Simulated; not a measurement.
**Geometry relaxation of CO2**

System: CO2 (P4₂/mnm, 6 atoms in the cell).
Method: DFT RPBE, scalar-relativistic, plane waves, PAW, no spin polarisation.

The structure derives from an entry of the Crystallography Open Database. It belongs to a series of runs on one base structure; here: volume × 0.98.

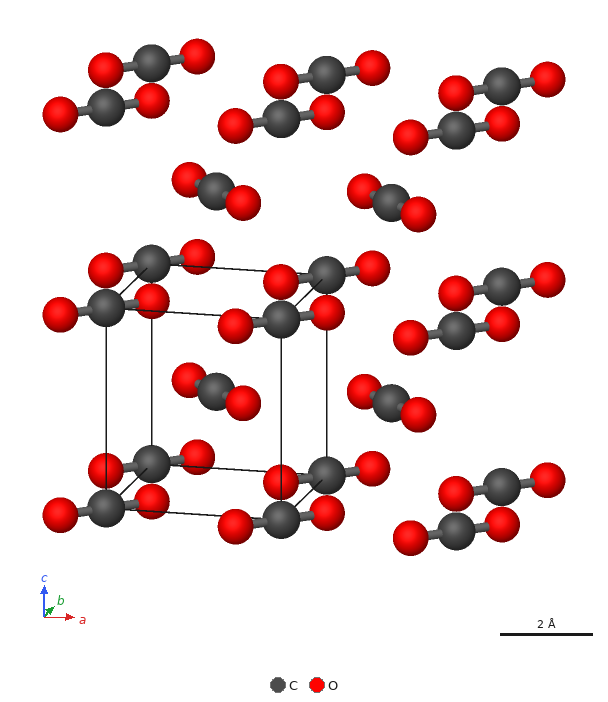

Fig. 1: The starting structure (ball-and-stick view of the cell of the calculation, repeated 2 × 1 × 2, seen slightly off an axis). An atom can appear more than once, as a periodic image. Near neighbours in the periodic cell (some may lie outside the picture): C has 2 O at 1.16 Å; O has 1 C at 1.16 Å.

### The input
```yaml
crystal:
  lattice:
    - [3.9599794807, 0.0, 0.0]
    - [0.0, 3.9599794807, 0.0]
    - [0.0, 0.0, 4.5327974444]
  atoms:
    - { symbol: C, position: [0.0, 0.0, 0.0] }
    - { symbol: C, position: [0.5, 0.5, 0.5] }
    - { symbol: O, position: [0.2072512728, 0.2072512728, 0.0] }
    - { symbol: O, position: [0.2927487272, 0.7072512728, 0.5] }
    - { symbol: O, position: [0.7927487272, 0.7927487272, 0.0] }
    - { symbol: O, position: [0.7072512728, 0.2927487272, 0.5] }
basis:
  ecutwfc: 420
  ecutrho_ratio: 4
kpoints:
  mp_grid: { grid: [6, 6, 6] }
hamiltonian:
  xc: rpbe
scf:
  occupations: { method: gaussian, width: 0.05 }
output:
  forces: true
  stress: true
  eigenvalues: true
relax:
  f_tol: 0.01
  max_steps: 40
  cell: { stress_tol: 0.1, fix: [volume] }
```

Machine: 4 threads of Arm Neoverse V2, 24 GiB of memory available, shared host.

Launch command:
```bash
dft run input.yaml --threads 4 --pin off --max-ram 8192MiB --backend cpu --events-out ev --progress --plain --runs-dir out
```

### The program's output
```
Engine: dft, aarch64-unknown-linux-gnu
Pseudopotentials: kind: paw
Pseudopotential: C, paw, valence charge 4, recommended cutoff 420 eV (normal), C.paw
Pseudopotential: O, paw, valence charge 6, recommended cutoff 420 eV (normal), O.paw
Functional definition: RPBE
  parameter kappa = 0.804
  parameter beta = 0.06672455060314922
  exchange = rpbe_x(kappa = kappa, mu = beta*pi^2/3)
  correlation = pbe_c(beta = beta)
Crystal: 6 atoms, lattice volume = 71.081 Å³
Basis set: ecut = 420 eV, 1367 PW (Γ), exchange–correlation on 54×54×64 points (8 copies of the dense FFT grid, shifted against one another)
Bands: 22, of which v1, the nominal top of the filled ones, is band 16 counted from 1 (15 counted from 0)
Symmetry: 16 space group operations
Space group: P42/mnm (ITA 136), of the structure as read, at distance tolerance 4.1e-5 Å
k-points: 40 of 216
Non-local potential: C, projectors of the file, l = 0: 2, l = 1: 2, l = 2: 1
Non-local potential: O, projectors of the file, l = 0: 2, l = 1: 2, l = 2: 1
PAW form: soft (Blöchl's): semilocal exchange-correlation on the pseudo side does not see the compensation charge
PAW frozen core: C, regenerated for the run's functional, and the local potential with it (the file was generated under x = pbe(κ = 0.804, μ = 0.2195149727645171), c = pbe(β = 0.06672455060314922))
PAW frozen core: O, regenerated for the run's functional, and the local potential with it (the file was generated under x = pbe(κ = 0.804, μ = 0.2195149727645171), c = pbe(β = 0.06672455060314922))
PAW one-centre angular grid: C, 110 points (default); XC on 64 Gauss nodes
PAW one-centre angular grid: O, 110 points (default); XC on 64 Gauss nodes
Initial density: superposition of atomic densities (neutral atoms: chi_scale 0, normalization atom), corrected by the library's trained network
Initial wavefunctions: pseudopotential atomic-orbital guess
Functional: x = rpbe, c = pbe(β = 0.06672455060314922)
SCF iter   1: F=—  HF=-2779.463584 eV  |F-HF|=—  |Δ(HF+E_count)|=         —  Δρ=6.40e-3  dr2=1.41e-2  ethr=1.77e-3  ⟨swp⟩=6.0  Hψ=4329  notcnv=0
preconditioner: auto → Resta (q_TF=auto, 2.388 Å⁻¹)  ε∞=3.3  [insulator: Δε(μ)=6.952 eV  Ē_g=16.479 eV  σ=0.050 eV  W_gap=1.00  n_scr=18 (ndim 8)  ℏωp=24.9 eV  f_vac=0.056  D(μ)=0.00/eV (n_scr^D=0)  ε∞_Penn≈3.3]
SCF iter   2: F=—  HF=-2779.467316 eV  |F-HF|=—  |Δ(HF+E_count)|=   3.73e-3  Δρ=2.87e-3  dr2=3.22e-3  ethr=4.41e-5  ⟨swp⟩=2.1  Hψ=1741  notcnv=0  defer=58
SCF iter   3: F=—  HF=-2779.469377 eV  |F-HF|=—  |Δ(HF+E_count)|=   2.06e-3  Δρ=1.25e-3  dr2=6.79e-4  ethr=1.01e-5  ⟨swp⟩=2.2  Hψ=1435  notcnv=0  defer=58
SCF iter   4: F=—  HF=-2779.469773 eV  |F-HF|=—  |Δ(HF+E_count)|=   3.96e-4  Δρ=2.55e-4  dr2=3.82e-5  ethr=2.12e-6  ⟨swp⟩=2.9  Hψ=1609  notcnv=0  defer=58
SCF iter   5: F=—  HF=-2779.469754 eV  |F-HF|=—  |Δ(HF+E_count)|=   1.92e-5  Δρ=6.76e-5  dr2=1.42e-6  ethr=1.19e-7  ⟨swp⟩=2.0  Hψ=1295  notcnv=0  defer=58
SCF iter   6: F=-2779.469757 eV  HF=-2779.469757 eV  |F-HF|=5.09e-8  |Δ(HF+E_count)|=   3.05e-6  Δρ=8.72e-6  dr2=4.78e-8  ethr=3.13e-10  ⟨swp⟩=7.0  Hψ=4300  notcnv=0
SCF 1 converged in 6 iterations: F = -2779.469757 eV  dr2 = 4.78e-8
  greatest PAW one-centre occupation: 0.889 electrons in one spin orbital (limit 2), on the O atom at site 5 (counted from 0), in its partial waves of l = 0
relax step   1: F+E_penalty+E_count = -2779.46975676 eV  Δ(F+E_penalty+E_count) = +0.000e0 eV  max|allowed force component| = 5.791e-1 eV/Å  Δτ_max = 0.0000 Å  P = +11.209 GPa  Ω = 71.081 Å³  fix = [volume]  reactions: volume +11.209 GPa  (6 SCF iters, dr2 threshold 1.00e-7 eV, accepted)
Initial density: handed on by an earlier stage of this run
Initial wavefunctions: those handed on with the density
iter 1 solved again at ethr=1.08e-5 eV; its pass at ethr=3.10e-3 eV (dr2=3.47e-3 eV) is discarded
SCF iter   1: F=—  HF=-2779.483607 eV  |F-HF|=—  |Δ(HF+E_count)|=         —  Δρ=2.84e-3  dr2=3.83e-3  ethr=1.08e-5  ⟨swp⟩=1.1  Hψ=3790  notcnv=0
preconditioner: auto → Resta (q_TF=auto, 2.388 Å⁻¹)  ε∞=3.3  [insulator: Δε(μ)=6.857 eV  Ē_g=16.344 eV  σ=0.050 eV  W_gap=1.00  n_scr=18 (ndim 8)  ℏωp=24.9 eV  f_vac=0.064  D(μ)=0.00/eV (n_scr^D=0)  ε∞_Penn≈3.3]
SCF iter   2: F=—  HF=-2779.482376 eV  |F-HF|=—  |Δ(HF+E_count)|=   1.23e-3  Δρ=1.11e-3  dr2=6.08e-4  ethr=1.08e-5  ⟨swp⟩=2.9  Hψ=1545  notcnv=0
SCF iter   3: F=—  HF=-2779.482185 eV  |F-HF|=—  |Δ(HF+E_count)|=   1.91e-4  Δρ=2.40e-4  dr2=3.30e-5  ethr=1.90e-6  ⟨swp⟩=2.0  Hψ=1436  notcnv=0
SCF iter   4: F=—  HF=-2779.482065 eV  |F-HF|=—  |Δ(HF+E_count)|=   1.21e-4  Δρ=8.71e-5  dr2=1.75e-6  ethr=1.03e-7  ⟨swp⟩=2.8  Hψ=1546  notcnv=0
SCF iter   5: F=-2779.482067 eV  HF=-2779.482067 eV  |F-HF|=1.16e-7  |Δ(HF+E_count)|=   1.73e-6  Δρ=1.34e-5  dr2=7.59e-8  ethr=1.87e-9  ⟨swp⟩=5.8  Hψ=3810  notcnv=0
SCF 2 converged in 5 iterations: F = -2779.482067 eV  dr2 = 7.59e-8
  greatest PAW one-centre occupation: 0.888 electrons in one spin orbital (limit 2), on the O atom at site 5 (counted from 0), in its partial waves of l = 0
relax step   2: F+E_penalty+E_count = -2779.48206663 eV  Δ(F+E_penalty+E_count) = -1.231e-2 eV  max|allowed force component| = 5.439e-2 eV/Å  Δτ_max = 0.0065 Å  P = +8.740 GPa  Ω = 71.081 Å³  energy of the carried Pulay correction = +7.404e-15 eV  fix = [volume]  reactions: volume +8.740 GPa  (5 SCF iters, dr2 threshold 6.00e-7 eV, accepted)
iter 1 solved again at ethr=1.23e-7 eV; its pass at ethr=3.10e-3 eV (dr2=3.94e-5 eV) is discarded
SCF iter   1: F=—  HF=-2779.482308 eV  |F-HF|=—  |Δ(HF+E_count)|=         —  Δρ=2.99e-4  dr2=4.30e-5  ethr=1.23e-7  ⟨swp⟩=1.0  Hψ=3619  notcnv=0
preconditioner: auto → Resta (q_TF=auto, 2.388 Å⁻¹)  ε∞=3.3  [insulator: Δε(μ)=6.857 eV  Ē_g=16.332 eV  σ=0.050 eV  W_gap=1.00  n_scr=18 (ndim 8)  ℏωp=24.9 eV  f_vac=0.064  D(μ)=0.00/eV (n_scr^D=0)  ε∞_Penn≈3.3]
SCF iter   2: F=—  HF=-2779.482182 eV  |F-HF|=—  |Δ(HF+E_count)|=   1.26e-4  Δρ=1.19e-4  dr2=6.89e-6  ethr=1.23e-7  ⟨swp⟩=2.5  Hψ=1514  notcnv=0
SCF iter   3: F=—  HF=-2779.482180 eV  |F-HF|=—  |Δ(HF+E_count)|=   2.01e-6  Δρ=2.28e-5  dr2=3.00e-7  ethr=2.15e-8  ⟨swp⟩=2.0  Hψ=1392  notcnv=0
SCF iter   4: F=-2779.482180 eV  HF=-2779.482180 eV  |F-HF|=3.38e-8  |Δ(HF+E_count)|=   1.50e-8  Δρ=9.90e-6  dr2=2.52e-8  ethr=5.78e-10  ⟨swp⟩=4.4  Hψ=3139  notcnv=0
SCF 3 converged in 4 iterations: F = -2779.482180 eV  dr2 = 2.52e-8
relax step   3: F+E_penalty+E_count = -2779.48217960 eV  Δ(F+E_penalty+E_count) = -1.130e-4 eV  max|allowed force component| = 1.319e-3 eV/Å  Δτ_max = 0.0007 Å  P = +8.489 GPa  Ω = 71.081 Å³  energy of the carried Pulay correction = +6.851e-15 eV  fix = [volume]  reactions: volume +8.489 GPa  (4 SCF iters, dr2 threshold 1.85e-7 eV, accepted)
Initial wavefunctions: pseudopotential atomic-orbital guess (no wavefunctions were taken with the density)
iter 1 solved again at ethr=6.19e-8 eV; its pass at ethr=3.10e-3 eV (dr2=1.98e-5 eV) is discarded
SCF iter   1: F=—  HF=-2779.482294 eV  |F-HF|=—  |Δ(HF+E_count)|=         —  Δρ=1.35e-5  dr2=3.23e-8  ethr=6.19e-8  ⟨swp⟩=3.2  Hψ=6904  notcnv=0
preconditioner: auto → Resta (q_TF=auto, 2.388 Å⁻¹)  ε∞=3.3  [insulator: Δε(μ)=6.858 eV  Ē_g=16.333 eV  σ=0.050 eV  W_gap=1.00  n_scr=18 (ndim 8)  ℏωp=24.9 eV  f_vac=0.064  D(μ)=0.00/eV (n_scr^D=0)  ε∞_Penn≈3.3]
SCF iter   2: F=—  HF=-2779.482184 eV  |F-HF|=—  |Δ(HF+E_count)|=   1.10e-4  Δρ=6.82e-6  dr2=1.14e-8  ethr=1.01e-10  ⟨swp⟩=2.3  Hψ=1549  notcnv=0
SCF iter   3: F=—  HF=-2779.482184 eV  |F-HF|=—  |Δ(HF+E_count)|=   2.57e-8  Δρ=2.60e-6  dr2=2.63e-9  ethr=3.57e-11  ⟨swp⟩=2.0  Hψ=1420  notcnv=0
SCF iter   4: F=-2779.482184 eV  HF=-2779.482184 eV  |F-HF|=4.77e-10  |Δ(HF+E_count)|=   1.12e-9  Δρ=6.15e-7  dr2=1.04e-10  ethr=1.00e-12  ⟨swp⟩=3.5  Hψ=3760  notcnv=0
SCF 4 converged in 4 iterations: F = -2779.482184 eV  dr2 = 1.04e-10
relax step   4: F+E_penalty+E_count = -2779.48218366 eV  Δ(F+E_penalty+E_count) = -4.059e-6 eV  max|allowed force component| = 1.364e-3 eV/Å  Δτ_max = 0.0000 Å  P = +8.487 GPa  Ω = 71.081 Å³  fix = [volume]  reactions: volume +8.487 GPa  stress off target by 7.77e-2 GPa on what of the cell is left free  SCF on the basis re-selected at this cell (its energy is not comparable with the rows above)  (4 SCF iters)
```

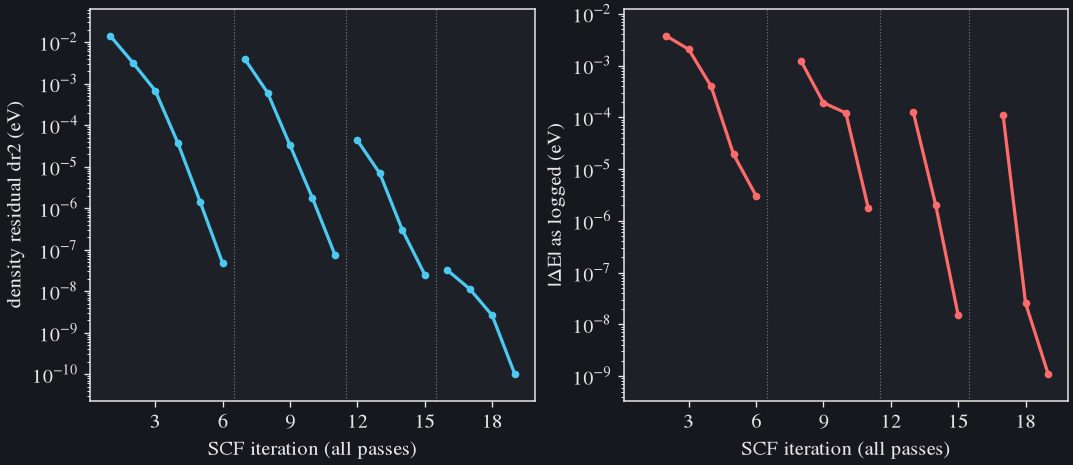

Fig. 2: Convergence of the self-consistent field: density residual dr2 and size of the energy change against the SCF iteration. The dotted lines part the SCF passes of the relaxation: geometry steps, rejected trials and re-solves on a re-selected basis. The passes take 6, 5, 4 and 4 iterations.

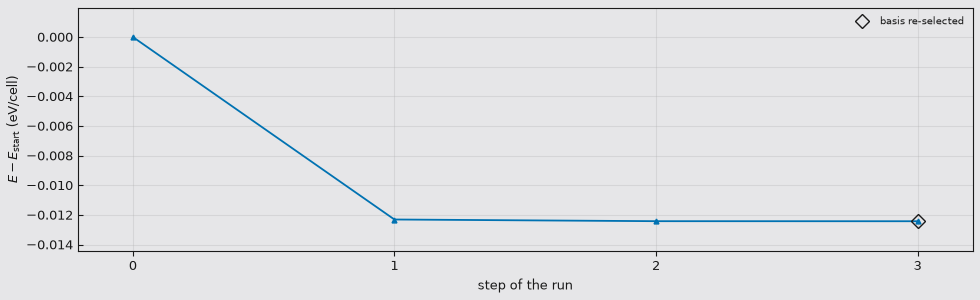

Fig. 3: Progress of the relaxation, step by step (the first geometry is step 0 here and step 1 in the log). The largest moves relative to the cell, 0.007 Å, are those of O3, O4, O5 and O6. C stays in place. Distances before and after: C1–O3 1.161 → 1.168 Å. The space group stays P4_2/mnm (No. 136). After 2 geometry steps the energy has fallen by 12.4 meV per cell of the calculation. The largest force component goes from 0.58 to 0.0014 eV/Å. Pressure: 11.21 GPa at the start and 8.49 GPa at the end. A last SCF at the same geometry on a re-selected plane-wave basis shifts the energy by next to nothing (0.0 meV per cell of the calculation). (Atoms are counted from 1 in the order of the input.)

```
basis re-selected at this cell: Δ(F+E_penalty+E_count) = -4.059e-6 eV, ΔP = -0.002 GPa vs the last step (what re-selecting the basis moved, of the pressure what is left beyond the Pulay correction that the steps carried, after the strain that the cell walked since its last selection, with what the two solves' SCF thresholds leave and, on support functions, any second-order correction that the steps lacked; it is no measure of the basis error at this ecutwfc). This SCF's stress stands 7.77e-2 GPa from its target on what of the cell is left free (relax.cell.stress_tol is 1.00e-1 GPa) and its largest allowed force component is 1.36e-3 eV/Å (relax.f_tol is 1.00e-2 eV/Å): within both
SCF converged after 4 iterations
Free energy (F): -2779.482184 eV
Harris-Foulkes:  -2779.482184 eV  (|F-HF|=4.77e-10)
Internal energy: -2779.482184 eV  (E = F + TS)
E sigma→0 (E₀):  -2779.482184 eV
Fermi energy:    3.618824 eV
--- Per-component energies (eV) ---
  E_band       = -240.008203
  E_kinetic    = 876.069322
  E_local      = -2106.419318  (includes V_loc(G=0)·N_el)
  E_nonlocal   = 245.507392
  E_hartree    = 693.447980
  E_xc         = -386.902736
  E_vxc        = -487.277989  (∫ρ·V_xc dr)
  E_paw        = -839.684496  (= ΣΔE_a)
  E_vpaw       = -154.793463  (= ΣTr[D̂ρ^β])
  E_aug_tail   = 0.009705  (compensation charges beyond the density's cutoff)
  E_ewald      = -1261.396798
  E_core_change = -0.113234  (= ΣΔE_core)
  E_smearing   = -0.000000  (= −TS)
  E_closure    = -0.000000  (closes the sum)
  Σ components = -2779.482184   (vs F -2779.482184, Δ=0.00e0)
--- Forces (eV/Å), atoms counted from 1 ---
  atom   1  C     -0.00000000    -0.00000000     0.00000000
  atom   2  C     -0.00000000     0.00000000     0.00000000
  atom   3  O      0.00136419     0.00136419     0.00000000
  atom   4  O     -0.00136419     0.00136419    -0.00000000
  atom   5  O     -0.00136419    -0.00136419    -0.00000000
  atom   6  O      0.00136419    -0.00136419     0.00000000
  max |Σ_I F_I| component: 2.78e-17 eV/Å
--- Stress (GPa, compression-positive) ---
        8.448149       0.000000       0.000000
        0.000000       8.448149      -0.000000
        0.000000      -0.000000       8.564724
  P = ⅓ Tr σ = 8.4870 GPa (84.870 kbar)
--- Band table (eV; the first three rows and the last of 40) ---
  k-point 0: bands = ["-21.0554", "-20.5585", "-19.6426", "-19.6426", "-6.0290", "-5.4420", "-5.2384", "-4.3752", "-4.3752", "-3.3578", "-3.3578", "-3.2006", "-1.7896", "-0.7228", "-0.5144", "-0.5144", "7.0531", "7.2019", "7.7502", "7.7502", "9.3687", "10.9551"]
  k-point 1: bands = ["-21.0232", "-20.5929", "-19.6422", "-19.6422", "-6.0802", "-5.5344", "-5.0279", "-4.3358", "-4.3358", "-3.4203", "-3.4203", "-3.3028", "-1.7249", "-0.8021", "-0.5090", "-0.5090", "7.0476", "7.6042", "7.7987", "7.7987", "9.1581", "10.7749"]
  k-point 2: bands = ["-20.9344", "-20.6860", "-19.6414", "-19.6414", "-6.0917", "-5.7514", "-4.5700", "-4.2352", "-4.2352", "-3.6015", "-3.5636", "-3.5636", "-1.5428", "-1.0113", "-0.4990", "-0.4990", "7.3695", "7.8973", "7.8973", "8.3776", "8.6209", "10.1955"]
  k-point 39: bands = ["-20.6420", "-20.6420", "-19.7905", "-19.7905", "-6.1295", "-6.1295", "-4.8696", "-4.8696", "-4.3597", "-4.3597", "-3.6524", "-3.6524", "-0.5301", "-0.5301", "0.1899", "0.1899", "7.5635", "7.5635", "8.4287", "8.4287", "11.9307", "11.9307"]
--- Relaxed structure (3 steps of the walk, 3 accepted, 1 SCFs on fresh bases) ---
  F+E_penalty+E_count = -2779.48218366 eV   max|allowed force component| = 1.364e-3 eV/Å   (the final SCF, on the basis selected at the relaxed cell)
  cell:  # Å, volume = 71.0808 Å³
    - [3.961327314120333, -1.841122533561587e-33, 5.7304938857104386e-33]
    - [-1.841122533561587e-33, 3.961327314120333, -1.8641365652311067e-33]
    - [6.559419857323732e-33, -2.133787182502901e-33, 4.529713419256854]
  atoms:
    - { symbol: C, position: [-4.563164101268861e-21, 1.0951593843045404e-19, 2.1698041855346814e-34] }
    - { symbol: C, position: [0.5, 0.5, 0.5] }
    - { symbol: O, position: [0.20854283885818467, 0.20854283885818467, 5.303351076628112e-34] }
    - { symbol: O, position: [0.29145716114181536, 0.7085428388581847, 0.5] }
    - { symbol: O, position: [0.7914571611418154, 0.7914571611418154, -1.601074276628601e-34] }
    - { symbol: O, position: [0.7085428388581847, 0.29145716114181536, 0.5] }
```

### Trajectory as extended XYZ (Å, eV, eV/Å), 4 frames, from step=1 to step=4
```
6
Lattice="3.9600 0.0000 0.0000 0.0000 3.9600 0.0000 0.0000 0.0000 4.5328" Properties=species:S:1:pos:R:3:forces:R:3 step=1 energy=-2779.46976 pressure_GPa=11.21
C     0.0000    0.0000    0.0000    0.0000   0.0000   0.0000
C     1.9800    1.9800    2.2664    0.0000   0.0000   0.0000
O     0.8207    0.8207    0.0000    0.5791   0.5791   0.0000
O     1.1593    2.8007    2.2664   -0.5791   0.5791   0.0000
O     3.1393    3.1393    0.0000   -0.5791  -0.5791   0.0000
O     2.8007    1.1593    2.2664    0.5791  -0.5791   0.0000
6
Lattice="3.9614 0.0000 0.0000 0.0000 3.9614 0.0000 0.0000 0.0000 4.5296" Properties=species:S:1:pos:R:3:forces:R:3 step=2 energy=-2779.48207 pressure_GPa=8.74
C     0.0000    0.0000    0.0000    0.0000   0.0000   0.0000
C     1.9807    1.9807    2.2648    0.0000   0.0000   0.0000
O     0.8256    0.8256    0.0000    0.0544   0.0544   0.0000
O     1.1551    2.8063    2.2648   -0.0544   0.0544   0.0000
O     3.1358    3.1358    0.0000   -0.0544  -0.0544   0.0000
O     2.8063    1.1551    2.2648    0.0544  -0.0544   0.0000
6
Lattice="3.9613 0.0000 0.0000 0.0000 3.9613 0.0000 0.0000 0.0000 4.5297" Properties=species:S:1:pos:R:3:forces:R:3 step=3 energy=-2779.48218 pressure_GPa=8.49
C     0.0000    0.0000    0.0000    0.0000   0.0000   0.0000
C     1.9807    1.9807    2.2649    0.0000   0.0000   0.0000
O     0.8261    0.8261    0.0000    0.0013   0.0013   0.0000
O     1.1546    2.8068    2.2649   -0.0013   0.0013   0.0000
O     3.1352    3.1352    0.0000   -0.0013  -0.0013   0.0000
O     2.8068    1.1546    2.2649    0.0013  -0.0013   0.0000
6
Lattice="3.9613 0.0000 0.0000 0.0000 3.9613 0.0000 0.0000 0.0000 4.5297" Properties=species:S:1:pos:R:3:forces:R:3 step=4 energy=-2779.48218 pressure_GPa=8.49
C     0.0000    0.0000    0.0000    0.0000   0.0000   0.0000
C     1.9807    1.9807    2.2649    0.0000   0.0000   0.0000
O     0.8261    0.8261    0.0000    0.0014   0.0014   0.0000
O     1.1546    2.8068    2.2649   -0.0014   0.0014   0.0000
O     3.1352    3.1352    0.0000   -0.0014  -0.0014   0.0000
O     2.8068    1.1546    2.2649    0.0014  -0.0014   0.0000
```

### Key numbers

```tsv
quantity	value
outcome	converged
space group (tolerance 0.01 Å)	P4₂/mnm (136)
electrons treated	32
free energy	−2779.4822 eV
Fermi energy	3.619 eV
gap on the k-point mesh	6.86 eV
pressure	8.49 GPa
final volume	71.08 Å³
largest force (length of the vector) at the end	0.002 eV/Å
final cell	a = 3.961 Å, b = 3.961 Å, c = 4.530 Å, α = 90.00°, β = 90.00°, γ = 90.00°
wall time	3.2 s (CPU time 12 s)
peak memory	0.38 GiB
```

The cell is under a pressure of 8.5 GPa at this level, so it is not at its equilibrium volume.
